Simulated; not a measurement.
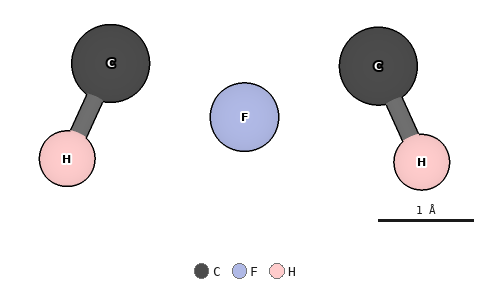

**Figure 1.** The structure (ball-and-stick view, seen at a tilt). Bond lengths as drawn: C–H 1.12 Å.

**Run report: C2H2F (charge −1), single-point calculation**

- system: C2H2F, charge −1
- method: RKS PBE-D4/def2-TZVPPD

The geometry comes from this level: PBE0-D4/def2-TZVPD.

The input:
```yaml
crystal:
  periodic: [false, false, false]
  atoms:
    - {symbol: C, position_ang: [1.043252, -1.102190, -0.212619]}
    - {symbol: C, position_ang: [-0.216331, 1.410589, -0.463238]}
    - {symbol: F, position_ang: [0.003721, -0.016843, 0.004775]}
    - {symbol: H, position_ang: [0.498890, -1.822415, 0.454291]}
    - {symbol: H, position_ang: [-1.169207, 1.505492, 0.122294]}
basis:
  gaussian: {orbitals: "def2-TZVPPD.json"}
total_charge: -1
hamiltonian: {xc: pbe, dispersion: d4}
```

Machine: 2 threads of Arm Neoverse V1, 23 GiB of memory available, shared host.

Launched with:
```bash
dft run in.yaml --threads 2 --pin off --events-out ev --progress --plain --max-ram 4352MiB
```

The program's output:
```
Functional definition: PBE
  name "PBE"
  cite "Perdew, Burke & Ernzerhof, Phys. Rev. Lett. 77, 3865 (1996) doi:10.1103/PhysRevLett.77.3865"
  parent pbe
  parameter kappa = 0.804
  parameter beta = 0.06672455060314922
  exchange = pbe_x(kappa = kappa, mu = beta*pi^2/3)
  correlation = pbe_c(beta = beta)
663 factors; their error is unknown
mean field evaluation 1: about -4771.8332 eV, gradient 1.5e2 eV
mean field evaluation 2: about -4692.5608 eV, gradient 2.7e2 eV
mean field evaluation 4: about -4804.8165 eV, gradient 4.0e1 eV
mean field evaluation 8: about -4807.9643 eV, gradient 2.7e1 eV
mean field evaluation 16: about -4810.8770 eV, gradient 2.1e-4 eV
mean field -4810.87703601 eV, -176.7964701437 hartree, gradient 1.6e-5 eV, S^2 0.000000; 1 other end points of the search recorded, 0 dependent functions left out
reference -4810.87707722 eV, -176.7964716583 hartree; 12, 12 occupied and 136, 136 virtual orbitals, 663 factors
Total energy: -4810.93750902 eV, -176.7986924858 hartree
```

Key numbers:

- outcome: converged
- total energy: −4810.9375 eV
- mean-field energy: −4810.8771 eV
- dispersion energy: −0.0604 eV
- SCF solution under orbital rotations: stable
- wall time: 2 s (CPU time 3.8 s)
- peak memory: 0.12 GiB
